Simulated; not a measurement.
# LiBr (Fm-3m): phonons and vibrational spectra, part 2 of 3

Wanted: phonon frequencies of LiBr (Fm-3m) and what follows from them.

DFT LDA, scalar-relativistic, plane waves, PAW; PAW set soft_1.

So far. Step 4 (Tight relaxation): The forces vanish by symmetry and the pressure is -0.001 GPa, within the tolerances set. The cell now holds 18.72 Å³/atom. The relaxed cell has a = 5.310 Å (conventional setting).

### Step 5. Modes at Γ

The zone centre comes first: it holds the modes that light can see, as far as symmetry allows. The response to a homogeneous field gives the Born charges and the dielectric tensor, and its change with displacement the Raman tensors.

The input, input.yaml:

```yaml
crystal:
  lattice:
    - [0.0, 2.6550638013, 2.6550638013]
    - [2.6550638013, 0.0, 2.6550638013]
    - [2.6550638013, 2.6550638013, 0.0]
  atoms:
    - { symbol: Li, position: [0.0, 0.0, 0.0] }
    - { symbol: Br, position: [0.5, 0.5, 0.5] }
kpoints:
  mp_grid: { grid: [8, 8, 8] }
hamiltonian:
  xc: lda
  pseudopotentials: { kind: paw, paw: { folder: soft_1 }, xc_functional: pbe }
scf:
  occupations: { method: fixed }
output:
  eigenvalues: true
phonons:
  method: dfpt
  dielectric: true
  rigid_motions: translations
  raman: true
```

Launch:

```bash
$ dft run input.yaml --threads 4 --pin off --max-ram 10240MiB --backend cpu --events-out ev --progress --plain --runs-dir out
```

Numbers of over 12 decimals in the logs are rounded to 6 here.

Log:

```text
[...]
Crystal: 2 atoms, lattice volume = 37.433 Å³
Basis set: ecut = 420 eV, 725 PW (Γ), exchange–correlation on 54×54×54 points (8 copies of the dense FFT grid, shifted against one another)
Bands: 9, of which v1, the nominal top of the filled ones, is band 5 counted from 1 (4 counted from 0)
Symmetry: 48 space group operations
k-points: 59 of 512 (irreducible under 8 space group operations, time reversal used)
[...]
SCF iter   1: F=—  HF=-2898.727526 eV  |F-HF|=—  |Δ(HF+E_count)|=         —  Δρ=2.33e-2  dr2=1.66e-1  ethr=3.10e-3  ⟨swp⟩=4.0  Hψ=2876  notcnv=0  defer=81
[...]
SCF iter   7: F=-2898.688471 eV  HF=-2898.688471 eV  |F-HF|=2.27e-12  |Δ(HF+E_count)|=  6.82e-11  Δρ=1.59e-7  dr2=3.08e-12  ethr=1.00e-12  ⟨swp⟩=8.0  Hψ=3232  notcnv=0
SCF 1 converged in 7 iterations: F = -2898.688471 eV  dr2 = 3.08e-12
[...]
DFPT response loops at Γ: preconditioner auto → none (the input reference at scf.mixing.eps_inf says where Resta's filter doesn't serve); β = 0.50; Broyden in place of MSR1
── the response to a field inside a basis, on 10×10×10 k-points: an SCF that follows is theirs, and a resumed run solves both again ──
Bands: 6, of which v1, the nominal top of the filled ones, is band 5 counted from 1 (4 counted from 0)
k-points: 110 of 1000 (irreducible under 12 space group operations)
[...]
Eigensolver: Dense (110 Hₖ)
SCF iter   1: F=—  HF=-2898.688412 eV  |F-HF|=—  |Δ(HF+E_count)|=         —  Δρ=5.52e-5  dr2=2.09e-7  ethr=1.00e-1
[...]
SCF iter   4: F=-2898.688412 eV  HF=-2898.688412 eV  |F-HF|=4.55e-13  |Δ(HF+E_count)|=  1.54e-10  Δρ=1.56e-7  dr2=6.12e-12  ethr=4.34e-12
SCF 1 converged in 4 iterations: F = -2898.688412 eV  dr2 = 6.12e-12
[...]
SCF converged after 7 iterations
Free energy (F): -2898.688471 eV
[...]
Internal energy: -2898.688471 eV  (E = F + TS)
E sigma→0 (E₀):  -2898.688471 eV
Fermi energy:    2.781555 eV
[...]
--- Band table (eV; the first three rows and the last of 59) ---
[...]
--- Phonons (Γ-DFPT): 2 representative perturbations + reference, on 59 of 512 k-points (Σ response iterations 7) ---
  k mesh reduced under 8 symmetry operations, with k and −k counted as one. Each operation leaves every solved perturbation unchanged. A smaller set is not considered because the run solves the response to a homogeneous field
  ASR residual: 2.626e-5 → 0.000e0 eV/Å²; symmetrization residual: 1.335e-7 eV/Å²
  ASR residual per site (eV/Å²): 2.60e-5 2.63e-5
  Γ frequencies (cm⁻¹): 0.00 0.00 0.00 195.91 195.91 195.91
  ε∞ (high-frequency dielectric tensor):
        3.689810     0.000000     0.000000
        0.000000     3.689810     0.000000
        0.000000     0.000000     3.689810
  ε⁰ (static dielectric tensor: ions relaxed, cell fixed):
       11.569577     0.000000     0.000000
        0.000000    11.569577     0.000000
        0.000000     0.000000    11.569577
  ε⁰ − ε∞ (ionic part):
        7.879767     0.000000     0.000000
        0.000000     7.879767     0.000000
        0.000000     0.000000     7.879767
  softest optical mode at Γ: 195.91 cm⁻¹; the repairs (sum rule, projections) moved no ω² at Γ by more than (1.02 cm⁻¹)²
  Born effective charges Z* (e; rows j = field, columns β = displacement):
    site 0:
         1.21206    0.00000   -0.00000
        -0.00000    1.21206    0.00000
         0.00000    0.00000    1.21206
    site 1:
        -1.21206   -0.00000    0.00000
         0.00000   -1.21206   -0.00000
        -0.00000   -0.00000   -1.21206
  Z* charge neutrality: 2.834e-4 e pre-enforcement
  solved inside a basis spanned on kpoints, on 10×10×10 k-points: ε∞ is read to err by 8.3e-3, Z* by 7.6e-3 e (field_mesh: kpoints solves on kpoints); Z* is corrected for what the basis lacks
  Raman tensors (in the event stream and the table raman_tensors.tsv): an entry may err by 1.1e-4 Å², one of the second-order susceptibility by 1.5e-20 pm/V (basis, points and sum rule); their sum over the sites missed zero by 5.294e-22 Å² ahead of its enforcement
  optical modes at Γ without the LO–TO term, one row a degenerate level:
      ω (cm⁻¹)  modes    IR ((D/Å)²/amu)  static Raman (Å⁴/amu)  depolarisation
        195.91      3            15.9238                 0.0000               —
  optical modes at Γ + LO–TO along q̂ = [1.0000, 0.0000, 0.0000]:
      ω (cm⁻¹)  modes    IR ((D/Å)²/amu)  static Raman (Å⁴/amu)  depolarisation
        195.91      2            10.6158                 0.0000               —
        346.91      1             5.3079                 0.0000               —
  optical modes at Γ + LO–TO along q̂ = [0.0000, 1.0000, 0.0000]:
      ω (cm⁻¹)  modes    IR ((D/Å)²/amu)  static Raman (Å⁴/amu)  depolarisation
        195.91      2            10.6158                 0.0000               —
        346.91      1             5.3079                 0.0000               —
  optical modes at Γ + LO–TO along q̂ = [0.0000, 0.0000, 1.0000]:
      ω (cm⁻¹)  modes    IR ((D/Å)²/amu)  static Raman (Å⁴/amu)  depolarisation
        195.91      2            10.6158                 0.0000               —
        346.91      1             5.3079                 0.0000               —
```

Elapsed: 32 s, on 4 threads of Arm Neoverse V1, shared host; peak memory 0.58 GiB.

This step gave:

| Property | Result |
| --- | --- |
| sum-rule residual before enforcement | 2.63e-5 eV/Å² |
| miss of the charge sum rule | 2.83e-4 e |
| estimated error of the dielectric tensor | 0.008316 |
| estimated error of the Born charges | 0.007572 e |
| point group | m-3m |
| highest optical mode at the zone centre (no LO-TO term) | 195.9 cm⁻¹ |
| lowest optical zone-centre mode | 195.9 cm⁻¹ |
| mean high-frequency dielectric constant | 3.690 |
| largest Born charge (third of the trace) | 1.212 e |
| mean static dielectric constant | 11.57 |
| top of the zone-centre spectrum with the field | 346.9 cm⁻¹ |

Without the LO-TO term. Patterns of degenerate modes are one choice out of their space. Modes at Γ, with each element's share of the kinetic energy:

```csv
mode,frequency (cm⁻¹),symmetry,Li %,Br %
1,0.0,acoustic,8,92
2,0.0,acoustic,8,92
3,0.0,acoustic,8,92
4,195.9,T1u,92,8
5,195.9,T1u,92,8
6,195.9,T1u,92,8
```

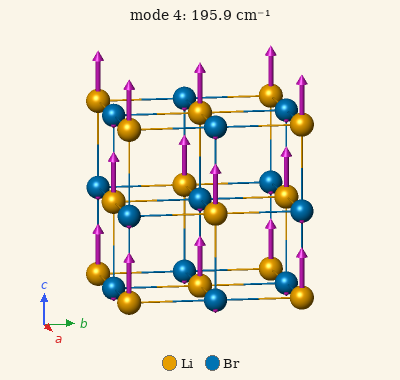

Displacement patterns of mode 4 at Γ; arrows are exaggerated. Some periodic images of atoms are drawn too.

Optical modes at the zone centre, without and with the macroscopic field of the longitudinal modes; each column is sorted by frequency, so a row need not hold one and the same mode. Modes with and without the field, by row:

```csv
rank among optical modes,no field (cm⁻¹),"q along (1, 0, 0) (cm⁻¹)"
1,195.9,195.9
2,195.9,195.9
3,195.9,346.9
```

Born charge (rows field, columns displacement) (e), principal values of the symmetric part by kind of site:

```
atom  atoms with these values    low  middle   high   mean
 Li1                        1   1.21    1.21   1.21   1.21
 Br2                        1  -1.21   -1.21  -1.21  -1.21
```

In full for Li1:

```
1.21 0.00 0.00
0.00 1.21 0.00
0.00 0.00 1.21
```

High-frequency dielectric tensor:

```
3.69 0.00 0.00
0.00 3.69 0.00
0.00 0.00 3.69
```

Static dielectric tensor (ions relaxed, fixed cell):

```
11.57  0.00  0.00
 0.00 11.57  0.00
 0.00  0.00 11.57
```

Transverse modes. Lines of the infrared spectrum (strongest = 100):

```
position (cm⁻¹)  label  relative intensity
            196    T1u                 100
```

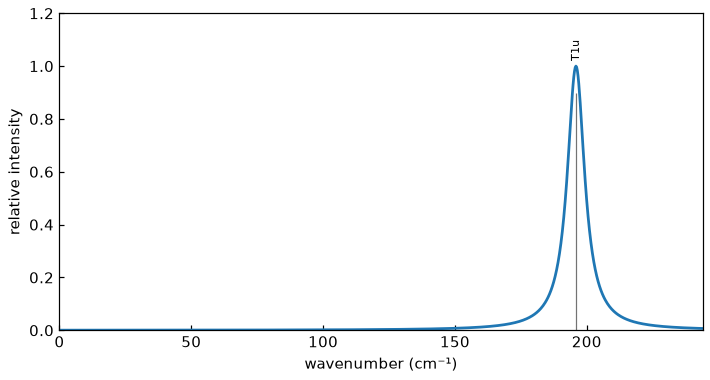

The infrared spectrum, broadened with Lorentzians of width 8 cm⁻¹; bars mark the lines.

Before it was imposed, the acoustic sum rule was missed by 2.6e-5 eV/Å² and the charge sum rule by 2.8e-4 e. Small misses are needed for a sound result but don't prove that mesh and cutoff are converged. The lowest optical mode is real, 196 cm⁻¹.

### Step 6. Phonons on a q mesh

Stability and thermal properties need the whole zone. Linear response on a 4×4×4 q mesh gives force constants as far as a supercell of that size would, and the tensors from the zone-centre run are typed in so that the long-range dipole term is interpolated apart.

input.yaml, the sections that differ from step 5:

```yaml
phonons:
  method: dfpt
  qmesh: [4, 4, 4]
  temperatures: { t_max: 1000, t_step: 50 }
  qpath:
    path:
      - [[0.0, 0.0, 0.0], [0.5, 0.0, 0.5], [0.625, 0.25, 0.625]]
      - [[0.375, 0.375, 0.75], [0.0, 0.0, 0.0], [0.5, 0.5, 0.5], [0.5, 0.25, 0.75], [0.5, 0.0, 0.5]]
    npoints: 10
  non_analytic_term:
    high_frequency_dielectric_tensor: [[3.6898, 0.0, 0.0], [0.0, 3.6898, 0.0], [0.0, 0.0, 3.6898]]
    born_effective_charges:
      - { species: Li, tensor: [[1.2121, 0.0, 0.0], [0.0, 1.2121, 0.0], [0.0, 0.0, 1.2121]] }
      - { species: Br, tensor: [[-1.2121, 0.0, 0.0], [0.0, -1.2121, 0.0], [0.0, 0.0, -1.2121]] }
    source: "zone-centre run at this cell"
# crystal, kpoints, hamiltonian, scf, output: as in step 5
```

Log:

```text
[...]
Crystal: 2 atoms, lattice volume = 37.433 Å³
Basis set: ecut = 420 eV, 725 PW (Γ), exchange–correlation on 54×54×54 points (8 copies of the dense FFT grid, shifted against one another)
Bands: 9, of which v1, the nominal top of the filled ones, is band 5 counted from 1 (4 counted from 0)
Symmetry: 48 space group operations
k-points: 29 of 512
[...]
SCF iter   1: F=—  HF=-2898.727515 eV  |F-HF|=—  |Δ(HF+E_count)|=         —  Δρ=2.33e-2  dr2=1.66e-1  ethr=3.10e-3  ⟨swp⟩=4.0  Hψ=1416  notcnv=0  defer=34
[...]
SCF iter   7: F=-2898.688471 eV  HF=-2898.688471 eV  |F-HF|=4.55e-13  |Δ(HF+E_count)|=  7.64e-11  Δρ=1.60e-7  dr2=3.05e-12  ethr=1.00e-12  ⟨swp⟩=7.9  Hψ=1568  notcnv=0
SCF 1 converged in 7 iterations: F = -2898.688471 eV  dr2 = 3.05e-12
[...]
NSCF: frozen V_eff on 29 k-points
[...]
DFPT response loops at q = (0, 0, 0) (fractional): preconditioner auto → none (the input reference at scf.mixing.eps_inf says where Resta's filter doesn't serve); β = 0.50; Broyden in place of MSR1
[...]
SCF converged after 7 iterations
Free energy (F): -2898.688471 eV
[...]
Internal energy: -2898.688471 eV  (E = F + TS)
E sigma→0 (E₀):  -2898.688471 eV
Fermi energy:    2.781555 eV
[...]
--- Band table (eV; the first three rows and the last of 29) ---
[...]
--- Phonons (Γ-DFPT): 2 representative perturbations + reference (Σ response iterations 7) ---
  ASR residual: 3.029e-5 → 0.000e0 eV/Å²; symmetrization residual: 9.717e-8 eV/Å²
  ASR residual per site (eV/Å²): 2.60e-5 3.03e-5
  Γ frequencies (cm⁻¹): 0.00 0.00 0.00 195.91 195.91 195.91
--- Phonons (arbitrary-q DFPT): 8 irreducible q on the 4×4×4 mesh ---
  q = [0.0000, 0.0000, 0.0000] (star 1, of the zone-centre solve; hermiticity 2.16e-7, symmetrization 1.78e-12): -0.00 0.00 0.00 195.91 195.91 195.91
  q = [0.0000, 0.0000, 0.2500] (star 8, 2 solved perturbations on 288 of 512 k-point pairs; hermiticity 6.75e-8, symmetrization 2.36e-13): 56.20 56.20 95.68 204.83 204.83 359.84
[...]
q = [0.0000, 0.2500, 0.2500] (star 6, 4 solved perturbations in 528 linear systems a pass and spin channel, the states on 164 of 512 k-point pairs; hermiticity 1.80e-7, symmetrization 6.69e-14): 60.96 60.96 105.23 202.99 202.99 288.39
[...]
sum rule: each row above includes the acoustic sum rule's correction from the zone centre's row sums; it moved no ω² by more than (1.01 cm⁻¹)²
  mesh force constants: q→R imaginary residual 2.21e-18; ASR residual 3.029e-5 → 0.000e0 eV/Å²; symmetrization residual 1.110e-15 eV/Å²
  interpolated dispersion: 63 rows × 6 modes
  density of states and harmonic sums: on the 20×20×20 q-mesh, interpolated from the force constants of a 4×4×4 supercell (with the dipole–dipole term of supplied tensors)
  largest difference from the sums on the solved wave vectors: F 1.21e-2 eV, S 1.61e-5 and C_V 3.99e-6 eV/K
  zero-point energy: 0.061524 eV/cell   skipped modes (ω ≤ 0): 3   left out of the sums: 6.25e-5 of the cell's modes: C_V's classical limit lies that fraction below 3 k_B per atom; for a crystal, a wire or a layer, F and S can be off by more, and a phonons.interpolated_qmesh denser along its periods is the remedy for the sampling
```

The job ended after 40 s (4 threads; peak memory 0.61 GiB; 2.5 min of CPU time).

Numbers from this step:

```yaml
sum_rule_residual_before_enforcement: 3.03e-5 eV/Å²
lowest_frequency_on_the_path: 0 cm⁻¹
highest_frequency_on_the_path_or_at_a_solved_wavevector: 373.8 cm⁻¹
mean_frequency: 165.4 cm⁻¹
debye_temperature_second_moment: 344 K
logarithmic_mean_frequency: 143.8 cm⁻¹
lowest_mode_on_the_q_mesh_acoustic_modes_at_gamma_apart: 56.2 cm⁻¹
zero_point_energy_per_atom: 30.76 meV
heat_capacity_at_300_k: 23.41 J/(mol atoms K)
vibrational_entropy_at_300_k: 34.99 J/(mol atoms K)
edges_of_the_widest_gap_between_branches_on_path_and_mesh: 130.8, 194.4 cm⁻¹
```

Frequencies (cm⁻¹) solved at each irreducible wavevector; negative means imaginary. Frequencies by wavevector, by row:

```csv
q in reciprocal lattice units,star,mode 1,mode 2,mode 3,mode 4,mode 5,mode 6
0 0 0,1,0,0,0,195.9,195.9,195.9
0 0 0.25,8,56.2,56.2,95.7,204.8,204.8,359.8
0 0 -0.5,4,76.7,76.7,130.8,214.5,214.5,373.8
0 0.25 0.25,6,61,61,105.2,203,203,288.4
0 0.25 -0.5,24,80.3,98.3,116.2,208.4,216.2,283.9
0 0.25 -0.25,12,77.8,88.6,118.2,210.4,212.4,317.6
0 -0.5 -0.5,3,78.1,78.1,114.8,205,205,221.4
0.25 -0.5 -0.25,6,100.7,102.5,102.5,216.1,216.1,248.4
```

Interpolated from a 4×4×4 q mesh, with the LO-TO term (at Γ the limit along the path; where Γ stands inside the path, tables give the limit on arrival). The phonon branches at the labelled points (cm⁻¹):

```csv
point,branch 1,branch 2,branch 3,branch 4,branch 5,branch 6
Γ,0,0,0,196,196,347
X,78,78,115,205,205,221
U,84,108,110,212,218,254
jump to K,84,108,110,212,218,254
Γ,0,0,0,196,196,347
L,77,77,131,214,214,374
W,101,102,102,216,216,248
X,78,78,115,205,205,221
```

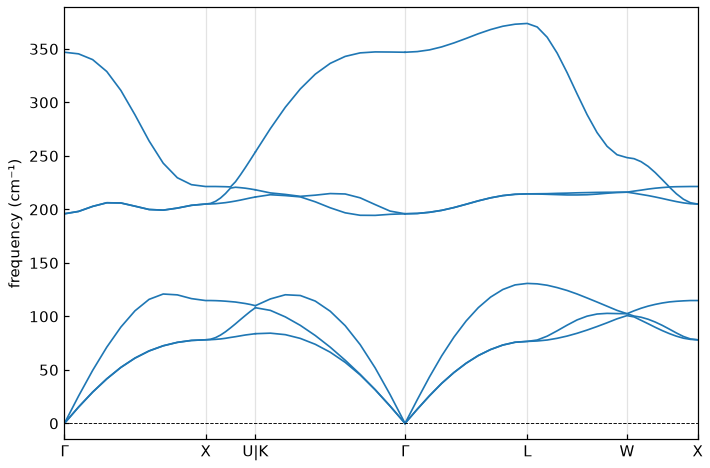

Phonon branches along the path.

The phonon density of states has structure finer than the step of the table below, so its rows give means over 25 cm⁻¹, whole bins alone (the curve runs from 2.5 to 372 cm⁻¹). Peaks (cm⁻¹: height): 82.5: 0.0786, 117.5: 0.0714, 212.5: 0.174.

Tetrahedra on a 20×20×20 mesh, mean over bins of 5 cm-1. Interpolated from a 4×4×4 q mesh. Table of phonon density of states by wavenumber; means over each step:

| wavenumber (cm⁻¹) | phonon density of states (1/cm⁻¹/cell) |
| --- | --- |
| 25 | 0.00153 |
| 50 | 0.00881 |
| 75 | 0.0480 |
| 100 | 0.0354 |
| 125 | 0.0263 |
| 150 | 0 |
| 175 | 0 |
| 200 | 0.0492 |
| 225 | 0.0333 |
| 250 | 0.00609 |
| 275 | 0.00699 |
| 300 | 0.00729 |
| 325 | 0.00818 |
| 350 | 0.00796 |

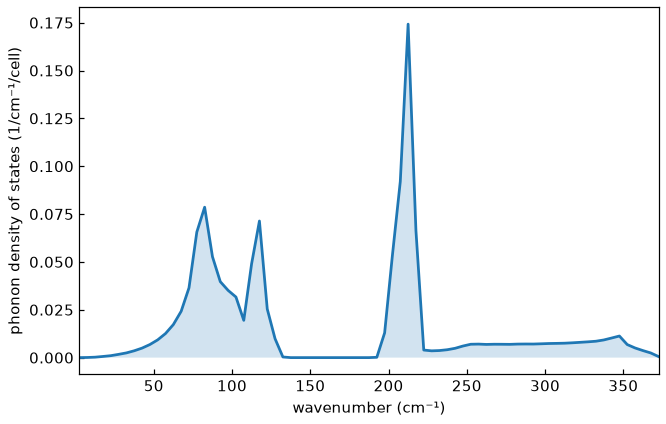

Phonon density of states against wavenumber.

The partial phonon density of states has structure finer than the step of the table below, so its rows give means over 20 cm⁻¹, whole bins alone (the curve runs from -10 to 395 cm⁻¹). Peaks (cm⁻¹: height): Br 81.7: 0.0706, 117.3: 0.0592; Li 211.5: 0.136.

Phonopy on the run's constants, 19x19x19 mesh, Gaussian sigma 2.9 cm-1. Interpolated from a 4×4×4 q mesh. Table of partial phonon density of states by wavenumber; means over each step; values in 1/cm⁻¹/cell:

| wavenumber (cm⁻¹) | Br | Li |
| --- | --- | --- |
| 0 | 3.5e-5 | 5.5e-7 |
| 20 | 9.1e-4 | 7.0e-5 |
| 40 | 0.00429 | 2.7e-4 |
| 60 | 0.0157 | 7.2e-4 |
| 80 | 0.0550 | 0.00168 |
| 100 | 0.0328 | 0.00103 |
| 120 | 0.0357 | 0.00105 |
| 140 | 6.2e-4 | 5.2e-6 |
| 160 | 0 | 0 |
| 180 | 3.1e-6 | 5.4e-5 |
| 200 | 0.00201 | 0.0416 |
| 220 | 0.00218 | 0.0560 |
| 240 | 7.5e-5 | 0.00467 |
| 260 | 4.2e-5 | 0.00681 |
| 280 | 3.6e-5 | 0.00707 |
| 300 | 5.1e-5 | 0.00705 |
| 320 | 1.0e-4 | 0.00769 |
| 340 | 2.5e-4 | 0.00901 |
| 360 | 8.3e-5 | 0.00482 |
| 380 | 4.7e-7 | 3.4e-4 |

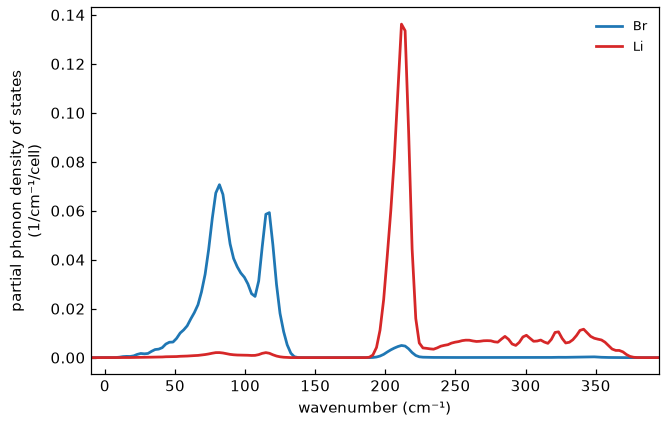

Partial phonon density of states against wavenumber.

[end of part 2 of 3]

[Logs are printed without paths, hosts, clocks, repeated set-up lines and the standing remarks that a program may print on its own settings, such as how far it seeks lower states.]

[Hosts, paths, dates, database ids (printed as entryN), source tags and the programs' standing remarks are cut or masked in the printed files.]
